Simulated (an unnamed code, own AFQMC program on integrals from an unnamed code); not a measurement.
# CH4Ge (singlet): AFQMC on the coupled-cluster ladder at distance Ge1–C2 = 2.142 Å, 6-31G

How near does AFQMC come to the top of the ladder for CH4Ge (singlet)?

Computed with the unnamed code, Gaussian basis, and an in-house AFQMC program on its integrals; all values are calculated. Level: 6-31G, frozen cores.

The runs, in order: PBE (unrestricted); r2SCAN (unrestricted); PBE0 (unrestricted); B3LYP (unrestricted); wB97M-V (unrestricted); B2PLYP (unrestricted); CCSD(T) on RHF; CCSDT(Q) on RHF; Phaseless AFQMC, CISD trial on RHF; Phaseless AFQMC, single-determinant trial on RHF; Free-projection AFQMC, CISD trial on RHF; Free-projection AFQMC, CISD trial on RHF; UHF; CCSD(T) on UHF; CCSDT(Q) on UHF; Phaseless AFQMC, CISD trial on UHF; Phaseless AFQMC, single-determinant trial on UHF; Free-projection AFQMC, CISD trial on UHF; Free-projection AFQMC, CISD trial on UHF.

4 further runs of the same task are left out: 4 that didn't finish.

**1. What is computed**

The geometry derives from a PBE0/def2-TZVP stationary point (not a proven minimum). One bond is set to the value named and the two fragments are kept rigid. No spin-orbit coupling is included. The filled d shell of Ge may be among the frozen orbitals whatever the setting's name suggests; the logs give the count.

6 atoms, charge 0, spin multiplicity 1.

Atoms are counted from 1 here; the program's logs count them from 0.

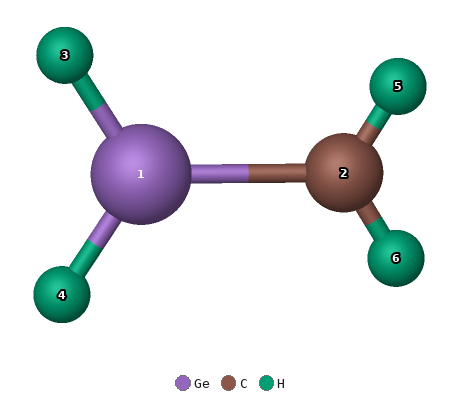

The geometry (germanium purple, carbon brown, hydrogen teal); atoms are numbered from 1 in the order of the file.

As a file:

```
Ge    0.0000    0.0000    0.3329
C     0.0000    0.0000   -1.8091
H     0.0000    1.2853    1.1559
H     0.0000   -1.2853    1.1559
H     0.0000    0.9233   -2.3737
H     0.0000   -0.9233   -2.3737
```

**2. PBE (unrestricted)**

Contents of in.yaml:

```yaml
crystal:
  periodic: [false, false, false]
  atoms:
    - {symbol: Ge, position_ang: [0.000000, 0.000000, 0.332919]}
    - {symbol: C, position_ang: [0.000000, 0.000000, -1.809081]}
    - {symbol: H, position_ang: [0.000000, 1.285282, 1.155904]}
    - {symbol: H, position_ang: [0.000000, -1.285282, 1.155904]}
    - {symbol: H, position_ang: [0.000000, 0.923283, -2.373694]}
    - {symbol: H, position_ang: [0.000000, -0.923283, -2.373694]}
basis:
  gaussian: {orbitals: 6-31G}
magnetization: {spin_polarized: true, initial_magnetization: 0}
hamiltonian: {xc: {name: PBE}}
output: {orbitals: {seedname: orbitals}}
```

Run with:

```bash
$ dft run in.yaml --threads 1 --pin off --events-out ev --progress --plain --max-ram 1382MiB
```

What it wrote:

```text
Functional definition: PBE
  name "PBE"
  cite "Perdew, Burke & Ernzerhof, Phys. Rev. Lett. 77, 3865 (1996) doi:10.1103/PhysRevLett.77.3865"
  parent pbe
  parameter kappa = 0.804
  parameter beta = 0.06672455060314922
  exchange = pbe_x(kappa = kappa, mu = beta*pi^2/3)
  correlation = pbe_c(beta = beta)
505 factors; integrals over basis functions are off by at most 5.2e-4 eV
mean field evaluation 1: about -57585.6503 eV, gradient 4.4e1 eV
mean field evaluation 2: about -57542.4496 eV, gradient 7.5e1 eV
mean field evaluation 4: about -57595.3002 eV, gradient 1.5e1 eV
mean field evaluation 8: about -57597.3251 eV, gradient 5.5e-2 eV
mean field evaluation 16: about -57597.3252 eV, gradient 8.8e-6 eV
mean field -57597.32515507 eV, -2116.6626585796 hartree, gradient 8.8e-6 eV, S^2 0.000000; 1 other end points of the search recorded, 0 dependent functions left out
reference -57597.32518819 eV, -2116.6626597969 hartree; 21, 21 occupied and 25, 25 virtual orbitals, 505 factors
Total energy: -57597.32518819 eV, -2116.6626597969 hartree
```

Run time: 1.4 s. Hardware: 1 thread of Arm Neoverse V2, shared host.

From the report: ⟨S²⟩ of the determinant 0.000 (pure singlet: 0.00).

**3. r2SCAN (unrestricted)**

Edit in.yaml of step 2 so:

```diff
@@ -12,3 +12,2 @@
 magnetization: {spin_polarized: true, initial_magnetization: 0}
-hamiltonian: {xc: {name: PBE}}
-output: {orbitals: {seedname: orbitals}}
+hamiltonian: {xc: {name: r2SCAN}}
```

Same command.

What it wrote:

```text
Functional definition: r2SCAN
  name "r2SCAN"
  cite "Furness, Kaplan, Ning, Perdew & Sun, J. Phys. Chem. Lett. 11, 8208 (2020) doi:10.1021/acs.jpclett.0c02405"
  cite "Furness, Kaplan, Ning, Perdew & Sun, J. Phys. Chem. Lett. 11, 9248 (2020) doi:10.1021/acs.jpclett.0c03077"
  parent r2scan
  parameter k0 = 0.174
  parameter k1 = 0.065
  parameter a1 = 4.9479
  exchange = r2scan_x(k0 = k0, k1 = k1, a1 = a1)
  correlation = r2scan_c
505 factors; integrals over basis functions are off by at most 5.2e-4 eV
mean field evaluation 1: about -57596.6919 eV, gradient 3.9e1 eV
mean field evaluation 2: about -57564.7213 eV, gradient 6.5e1 eV
mean field evaluation 4: about -57605.4045 eV, gradient 9.5e0 eV
mean field evaluation 8: about -57606.1719 eV, gradient 1.7e-1 eV
mean field evaluation 16: about -57606.2206 eV, gradient 4.0e-1 eV
mean field -57606.25642748 eV, -2116.9908767870 hartree, gradient 1.9e-5 eV, S^2 0.430468; 3 other end points of the search recorded, 0 dependent functions left out
reference -57606.25644038 eV, -2116.9908772610 hartree; 21, 21 occupied and 25, 25 virtual orbitals, 505 factors
Total energy: -57606.25644038 eV, -2116.9908772610 hartree
```

Run time: 5.5 s. Hardware: 1 thread of Arm Neoverse V2, shared host.

From the report: ⟨S²⟩ of the determinant 0.430 (pure singlet: 0.00).

**4. PBE0 (unrestricted)**

Edit in.yaml of step 3 so:

```diff
@@ -12,2 +12,3 @@
 magnetization: {spin_polarized: true, initial_magnetization: 0}
-hamiltonian: {xc: {name: r2SCAN}}
+hamiltonian: {xc: {name: PBE0}}
+output: {orbitals: {seedname: orbitals}}
```

Same command.

What it wrote (excerpt; [...] marks lines left out):

```text
Functional definition: PBE0
  name "PBE0"
  cite "Adamo & Barone, J. Chem. Phys. 110, 6158 (1999) doi:10.1063/1.478522"
  cite "Perdew, Burke & Ernzerhof, Phys. Rev. Lett. 77, 3865 (1996) doi:10.1103/PhysRevLett.77.3865"
  parent pbe
[...]
505 factors; integrals over basis functions are off by at most 5.2e-4 eV
[...]
mean field -57598.92986314 eV, -2116.7216305137 hartree, gradient 2.2e-5 eV, S^2 0.406041; 4 other end points of the search recorded, 0 dependent functions left out
reference -57598.92988968 eV, -2116.7216314890 hartree; 21, 21 occupied and 25, 25 virtual orbitals, 505 factors
Total energy: -57598.92988968 eV, -2116.7216314890 hartree
```

It took 4.1 s on 1 thread of Arm Neoverse V2, shared host.

From the report: ⟨S²⟩ of the determinant 0.406 (pure singlet: 0.00).

**5. B3LYP (unrestricted)**

Edit in.yaml of step 4 so:

```diff
@@ -12,3 +12,2 @@
 magnetization: {spin_polarized: true, initial_magnetization: 0}
-hamiltonian: {xc: {name: PBE0}}
-output: {orbitals: {seedname: orbitals}}
+hamiltonian: {xc: {name: B3LYP}}
```

Launched as before.

What it wrote (excerpt; [...] marks lines left out):

```text
Functional definition: B3LYP
  name "B3LYP"
  cite "Stephens, Devlin, Chabalowski & Frisch, J. Phys. Chem. 98, 11623 (1994) doi:10.1021/j100096a001"
  cite "Becke, Phys. Rev. A 38, 3098 (1988) doi:10.1103/PhysRevA.38.3098"
  cite "Lee, Yang & Parr, Phys. Rev. B 37, 785 (1988) doi:10.1103/PhysRevB.37.785"
  cite "Vosko, Wilk & Nusair, Can. J. Phys. 58, 1200 (1980) doi:10.1139/p80-159"
[...]
505 factors; integrals over basis functions are off by at most 5.2e-4 eV
[...]
mean field -57608.93055260 eV, -2117.0891490723 hartree, gradient 1.1e-5 eV, S^2 0.219564; 3 other end points of the search recorded, 0 dependent functions left out
reference -57608.93076198 eV, -2117.0891567669 hartree; 21, 21 occupied and 25, 25 virtual orbitals, 505 factors
Total energy: -57608.93076198 eV, -2117.0891567669 hartree
```

It took 3 s on 1 thread of Arm Neoverse V2, shared host.

From the report: ⟨S²⟩ of the determinant 0.220 (pure singlet: 0.00).

**6. wB97M-V (unrestricted)**

Edit in.yaml of step 5 so:

```diff
@@ -12,2 +12,3 @@
 magnetization: {spin_polarized: true, initial_magnetization: 0}
-hamiltonian: {xc: {name: B3LYP}}
+hamiltonian: {xc: {name: wB97M-V}}
+output: {orbitals: {seedname: orbitals}}
```

Same command.

What it wrote (excerpt; [...] marks lines left out):

```text
Functional definition: wB97M-V
  name "wB97M-V"
  cite "Mardirossian & Head-Gordon, J. Chem. Phys. 144, 214110 (2016) doi:10.1063/1.4952647"
  cite "Becke, J. Chem. Phys. 107, 8554 (1997) doi:10.1063/1.475007"
  cite "Vydrov & Van Voorhis, J. Chem. Phys. 133, 244103 (2010) doi:10.1063/1.3521275"
  # Of w^i u^j: cxij and so on, Table III.
[...]
  gx(w, u) = 1 - cx + cx01*u + cx10*w
  gss(w, u) = css00 + css04*u^4 + css10*w + css20*w^2 + css43*w^4*u^3
  gos(w, u) = cos00 + cos10*w + (cos20 + cos21*u)*w^2 + (cos60 + cos61*u)*w^6
[...]
      + integral(e_c_pw_mod_opposite_spin*gos(b97_w_opposite, b97_u_opposite)) + vv10(b, c)
505 factors; integrals over basis functions are off by at most 5.2e-4 eV
155 factors; integrals over basis functions are off by at most 1.4e-5 eV
[...]
mean field -57603.28273691 eV, -2116.8815956740 hartree, gradient 4.7e-5 eV, S^2 0.384250; 3 other end points of the search recorded, 0 dependent functions left out
reference -57603.28277666 eV, -2116.8815971348 hartree; 21, 21 occupied and 25, 25 virtual orbitals, 505 factors
Total energy: -57603.28277666 eV, -2116.8815971348 hartree
```

Run time: 14 s. Hardware: 1 thread of Arm Neoverse V2, shared host.

From the report: ⟨S²⟩ of the determinant 0.384 (pure singlet: 0.00).

**7. B2PLYP (unrestricted)**

Edit in.yaml of step 6 so:

```diff
@@ -12,3 +12,3 @@
 magnetization: {spin_polarized: true, initial_magnetization: 0}
-hamiltonian: {xc: {name: wB97M-V}}
-output: {orbitals: {seedname: orbitals}}
+hamiltonian: {xc: {name: B2PLYP}}
+correlation: {electrons: outside_noble_gas}
```

Launched as before.

What it wrote (excerpt; [...] marks lines left out):

```text
Functional definition: B2PLYP
  name "B2PLYP"
  cite "Grimme, J. Chem. Phys. 124, 034108 (2006) doi:10.1063/1.2148954"
  cite "Becke, Phys. Rev. A 38, 3098 (1988) doi:10.1103/PhysRevA.38.3098"
  cite "Lee, Yang & Parr, Phys. Rev. B 37, 785 (1988) doi:10.1103/PhysRevB.37.785"
[...]
505 factors; integrals over basis functions are off by at most 5.2e-4 eV
[...]
mean field -57592.65963534 eV, -2116.4912038919 hartree, gradient 1.4e-6 eV, S^2 0.636503; 4 other end points of the search recorded, 0 dependent functions left out
15 core orbitals not correlated: weight in the atoms' cores, before any rotation towards them, 0.997 or more for the frozen orbitals, at most 0.002 for the correlated occupied ones
reference -57592.65976860 eV, -2116.4912087893 hartree; 6, 6 occupied and 25, 25 virtual orbitals, 505 factors
second order -4.70417292 eV of doubles, -0.00000000 eV of singles
Total energy: -57593.92989529 eV, -2116.5378850841 hartree
```

Run time: 4.4 s. Hardware: 1 thread of Arm Neoverse V2, shared host.

From the report: ⟨S²⟩ of the determinant 0.637 (pure singlet: 0.00). The determinant is far from a pure spin state, so its energy mixes those of several spin states (harmless only where they are near-degenerate, as at dissociation).

**8. CCSD(T) on RHF**

Edit in.yaml of step 7 so:

```diff
@@ -11,4 +11,3 @@
   gaussian: {orbitals: 6-31G}
-magnetization: {spin_polarized: true, initial_magnetization: 0}
-hamiltonian: {xc: {name: B2PLYP}}
-correlation: {electrons: outside_noble_gas}
+magnetization: {spin_polarized: false}
+correlation: {method: ccsd_t, electrons: outside_noble_gas, hamiltonian_folder: ham}
```

The command is unchanged.

What it wrote (excerpt; [...] marks lines left out):

```text
Functional definition: HF
  name "HF"
  cite "Fock, Z. Phys. 61, 126 (1930) doi:10.1007/BF01340294"
  parent pbe
[...]
505 factors; integrals over basis functions are off by at most 5.2e-4 eV
[...]
mean field -57553.90204574 eV, -2115.0668887449 hartree, gradient 1.7e-6 eV, S^2 0.000000; 0 other end points of the search recorded, 0 dependent functions left out; unrestricted orbitals would lower it
[...]
unrestricted determinant -57554.96699285 eV, -2115.1060248294 hartree, S^2 0.8752
15 core orbitals not correlated: weight in the atoms' cores, before any rotation towards them, 0.998 or more for the frozen orbitals, at most 0.001 for the correlated occupied ones
reference -57553.90204574 eV, -2115.0668887449 hartree; 6, 6 occupied and 25, 25 virtual orbitals, 505 factors
second order -4.82366343 eV of doubles, -0.00000000 eV of singles
cycle   1  -5.12953692 eV  change   -3.3e-1 eV  update   9.7e-2
[...]
cycle  10  -5.66140841 eV  change   -7.8e-6 eV  update   4.3e-6
perturbative correction -0.23000838 eV, -0.0084526520 hartree
WARN: these amplitudes may be one of several solutions (largest doubles amplitude 0.30, level shift 0.10 eV)
Total energy: -57559.79346252 eV, -2115.2833943184 hartree
```

Run time: 0.85 s. Hardware: 1 thread of Arm Neoverse V2, shared host.

From the report: correlation -5.8914 eV; T1 0.017; largest double amplitude 0.30. The report flags that the cluster equations may have other roots.

This run also writes the integrals to the folder ham.

**9. CCSDT(Q) on RHF**

Edit in.yaml of step 8 so:

```diff
@@ -12,2 +12,2 @@
 magnetization: {spin_polarized: false}
-correlation: {method: ccsd_t, electrons: outside_noble_gas, hamiltonian_folder: ham}
+correlation: {method: ccsdt_q, electrons: outside_noble_gas}
```

Launched as before.

What it wrote (excerpt; [...] marks lines left out):

```text
Functional definition: HF
  name "HF"
  cite "Fock, Z. Phys. 61, 126 (1930) doi:10.1007/BF01340294"
  parent pbe
[...]
884 factors; integrals over basis functions are off by at most 1.4e-7 eV
[...]
mean field -57553.90231875 eV, -2115.0668987781 hartree, gradient 1.8e-6 eV, S^2 0.000000; 1 other end points of the search recorded, 0 dependent functions left out; unrestricted orbitals would lower it
unrestricted determinant -57554.96729773 eV, -2115.1060360334 hartree, S^2 0.8752
15 core orbitals not correlated: weight in the atoms' cores, before any rotation towards them, 0.998 or more for the frozen orbitals, at most 0.001 for the correlated occupied ones
reference -57553.90231875 eV, -2115.0668987781 hartree; 6, 6 occupied and 25, 25 virtual orbitals, 884 factors
second order -4.82378220 eV of doubles, -0.00000000 eV of singles
cycle   1  -5.12958729 eV  change   -3.3e-1 eV  update   1.1e-1
[...]
cycle  15  -5.89776515 eV  change   -1.0e-7 eV  update   2.5e-7
perturbative correction -0.02857385 eV, -0.0010500697 hartree
WARN: these amplitudes may be one of several solutions (largest doubles amplitude 0.33, level shift 0.10 eV)
Total energy: -57559.82865775 eV, -2115.2846877193 hartree
```

Wall time 3.3 s (1 thread of Arm Neoverse V2, shared host).

From the report: correlation -5.9263 eV; T1 0.016; largest double amplitude 0.33. The report flags that the cluster equations may have other roots.

**10. Phaseless AFQMC, CISD trial on RHF**

It reads the integrals that the CCSD(T) run on this determinant wrote.

Run with:

```bash
$ afqmc ham --method phaseless --trial cisd --walkers 90 --populations 1 --least-time 40 --time-step 0.005 --steps-per-block 50 --equilibration-blocks 28 --max-blocks 300 --target-error 0.00042 --factor-cut 1e-05 --seed 7590 --release-times 0.24,0.51,0.99,1.62,2.4 --release-step 0.03 --release-every 4 --taylor-order 6
```

What it wrote:

```text
orbitals 31  electrons 6 6  factors 251 of 505
reference energy -2115.06688874 Eh
CCSD correlation -0.20805292 Eh in 11 cycles, weight of the determinant in the CISD state 0.8196
energy of the start -2115.274942 Eh
 block  time / (1/Eh)  mean weight  energy / Eh
     1     0.250  0.9986  -2115.271471
     2     0.500  0.9990  -2115.271253
     3     0.750  0.9989  -2115.274520
     4     1.000  0.9990  -2115.279994
     5     1.250  0.9983  -2115.285205
     6     1.500  1.0003  -2115.279267
     7     1.750  0.9997  -2115.276395
     8     2.000  0.9992  -2115.277234
     9     2.250  0.9997  -2115.279530
    10     2.500  1.0006  -2115.287130
    17     4.250  1.0000  -2115.279219
    25     6.250  1.0011  -2115.278564
    33     8.250  1.0005  -2115.279668
    41    10.250  0.9993  -2115.295845
    49    12.250  1.0009  -2115.281650
    57    14.250  0.9999  -2115.281549
    65    16.250  0.9998  -2115.281272
    73    18.250  1.0008  -2115.282421
    81    20.250  0.9997  -2115.288826
    89    22.250  0.9989  -2115.275010
    97    24.250  0.9995  -2115.284046
   105    26.250  1.0003  -2115.285566
   113    28.250  1.0004  -2115.280751
   121    30.250  1.0014  -2115.279159
   129    32.250  0.9996  -2115.283202
   137    34.250  1.0014  -2115.278094
   145    36.250  0.9985  -2115.279898
   153    38.250  1.0002  -2115.277030
   161    40.250  1.0011  -2115.283455
   169    42.250  0.9999  -2115.276823
   177    44.250  1.0010  -2115.276781
   185    46.250  0.9995  -2115.287235
   193    48.250  1.0003  -2115.288235
   201    50.250  0.9991  -2115.297721
   209    52.250  0.9989  -2115.291185
   217    54.250  1.0006  -2115.299298
   225    56.250  1.0016  -2115.287005
   233    58.250  0.9989  -2115.290165
   241    60.250  1.0006  -2115.284314
   249    62.250  1.0001  -2115.280381
   257    64.250  0.9991  -2115.284799
   265    66.250  0.9994  -2115.284860
   273    68.250  0.9994  -2115.281641
   281    70.250  1.0012  -2115.298432
   289    72.250  0.9984  -2115.289020
   297    74.250  1.0010  -2115.285535
   305    76.250  0.9986  -2115.284098
   313    78.250  1.0007  -2115.279489
   321    80.250  0.9999  -2115.282198
blocks merged  error / Eh  count
     1  0.000357  300
     2  0.000440  150
     4  0.000513  75
     8  0.000634  37
    16  0.000632  18
    32  0.000663  9
released: time / (1/Eh)  energy / Eh  error  mean overlap
  0.24  -2115.284219  0.000772  0.9955
  0.51  -2115.283947  0.000513  0.9978
  0.99  -2115.283724  0.000523  1.0106
  1.62  -2115.284061  0.000611  1.0219
  2.40  -2115.283841  0.000603  1.0266
energy -2115.283829 +/- 0.000634 Eh
```

Energy -57559.8053 ± 0.0173 eV. Caveats: constraint bias not in the error; error above the target; other roots.

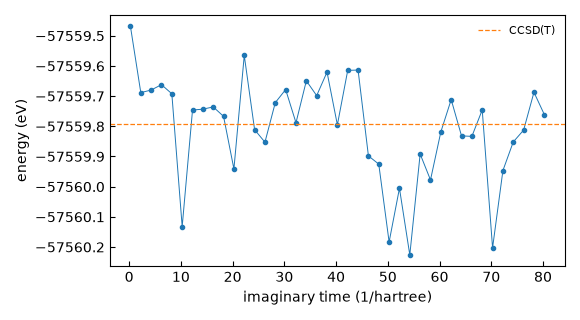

Block energies along the walk.

**11. Phaseless AFQMC, single-determinant trial on RHF**

It reads the integrals that the CCSD(T) run on this determinant wrote.

Run with:

```bash
$ afqmc ham --method phaseless --trial hf --walkers 180 --populations 1 --least-time 40 --time-step 0.005 --steps-per-block 20 --equilibration-blocks 112 --max-blocks 600 --target-error 0.00126 --factor-cut 1e-05 --seed 3793 --taylor-order 6
```

What it wrote:

```text
orbitals 31  electrons 6 6  factors 251 of 505
reference energy -2115.06688874 Eh
CCSD correlation -0.20805292 Eh in 11 cycles, weight of the determinant in the CISD state 0.8196
energy of the start -2115.066889 Eh
 block  time / (1/Eh)  mean weight  energy / Eh
     1     0.100  1.0009  -2115.099932
     2     0.200  1.0003  -2115.122692
     3     0.300  1.0005  -2115.141414
     4     0.400  1.0004  -2115.159186
     5     0.500  1.0022  -2115.161783
     6     0.600  1.0007  -2115.185872
     7     0.700  0.9998  -2115.201982
     8     0.800  1.0018  -2115.208500
     9     0.900  1.0003  -2115.212134
    10     1.000  0.9986  -2115.223245
    18     1.800  1.0009  -2115.253725
    35     3.500  0.9994  -2115.240644
    52     5.200  0.9998  -2115.240909
    69     6.900  0.9989  -2115.273490
    86     8.600  1.0003  -2115.314768
   103    10.300  0.9998  -2115.260090
   120    12.000  1.0000  -2115.275132
   137    13.700  0.9984  -2115.333938
   154    15.400  0.9999  -2115.255363
   171    17.100  0.9997  -2115.259318
   188    18.800  1.0011  -2115.306675
   205    20.500  0.9999  -2115.264914
   222    22.200  1.0013  -2115.287549
   239    23.900  1.0005  -2115.278510
   256    25.600  0.9991  -2115.278549
   273    27.300  1.0013  -2115.259465
   290    29.000  1.0003  -2115.277278
   307    30.700  1.0004  -2115.297886
   324    32.400  1.0000  -2115.303923
   341    34.100  1.0004  -2115.284482
   358    35.800  0.9996  -2115.275114
   375    37.500  1.0005  -2115.280713
   392    39.200  1.0001  -2115.277530
   409    40.900  0.9997  -2115.304570
   426    42.600  0.9997  -2115.327560
   443    44.300  1.0005  -2115.308060
   460    46.000  1.0010  -2115.244863
   477    47.700  0.9997  -2115.281149
   494    49.400  1.0010  -2115.275199
   511    51.100  0.9994  -2115.289148
   528    52.800  0.9989  -2115.295385
   545    54.500  0.9993  -2115.266338
   562    56.200  0.9986  -2115.233165
   579    57.900  0.9981  -2115.274426
   596    59.600  0.9999  -2115.253711
   613    61.300  0.9993  -2115.267921
   630    63.000  0.9994  -2115.249344
   647    64.700  0.9993  -2115.282527
   664    66.400  1.0005  -2115.271977
   681    68.100  1.0003  -2115.271836
   698    69.800  0.9989  -2115.277038
blocks merged  error / Eh  count
     1  0.000975  600
     2  0.001300  300
     4  0.001714  150
     8  0.002137  75
    16  0.002619  37
    32  0.003126  18
    64  0.002926  9
energy -2115.279071 +/- 0.003126 Eh
```

Energy -57559.6758 ± 0.0851 eV. Caveats: constraint bias not in the error; error above the target; other roots.

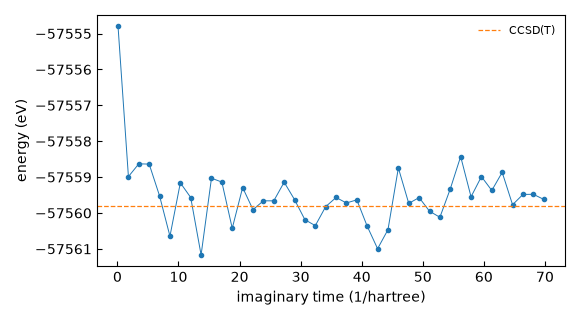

Block energies along the walk.

**12. Free-projection AFQMC, CISD trial on RHF**

It reads the integrals that the CCSD(T) run on this determinant wrote.

Run with:

```bash
$ afqmc ham --method free --trial cisd --walkers 90 --time-step 0.03 --max-blocks 80 --target-error 0.00042 --factor-cut 1e-05 --seed 1736 --times 0,0.21,0.42,0.81,1.2,1.8,2.4,3 --taylor-order 8
```

What it wrote:

```text
orbitals 31  electrons 6 6  factors 251 of 505
reference energy -2115.06688874 Eh
CCSD correlation -0.20805292 Eh in 11 cycles, weight of the determinant in the CISD state 0.8196
repeat  energy at the last time / Eh  error
    10  -2115.286385  0.001846
    20  -2115.286226  0.001169
    30  -2115.285014  0.000914
    40  -2115.284341  0.000771
    50  -2115.284684  0.000682
    60  -2115.284807  0.000627
    70  -2115.285120  0.000575
    80  -2115.285127  0.000523
time / (1/Eh)  energy / Eh  error  mean overlap
  0.00  -2115.274651  0.000502  1.2211
  0.21  -2115.278844  0.000494  1.2096
  0.42  -2115.280503  0.000404  1.2104
  0.81  -2115.282866  0.000442  1.2109
  1.20  -2115.283915  0.000455  1.2322
  1.80  -2115.284544  0.000487  1.2159
  2.40  -2115.284963  0.000507  1.2134
  3.00  -2115.285127  0.000523  1.2084
energy -2115.285127 +/- 0.000523 Eh
```

Energy -57559.8406 ± 0.0142 eV. Caveats: remainder of the start not in the error; other roots.

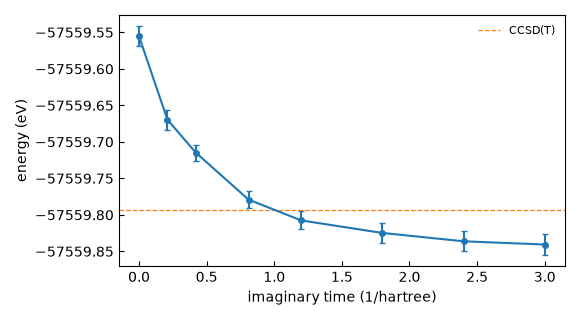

Energy against projection time, with error bars.

(Part 1 of 2 ends here.)
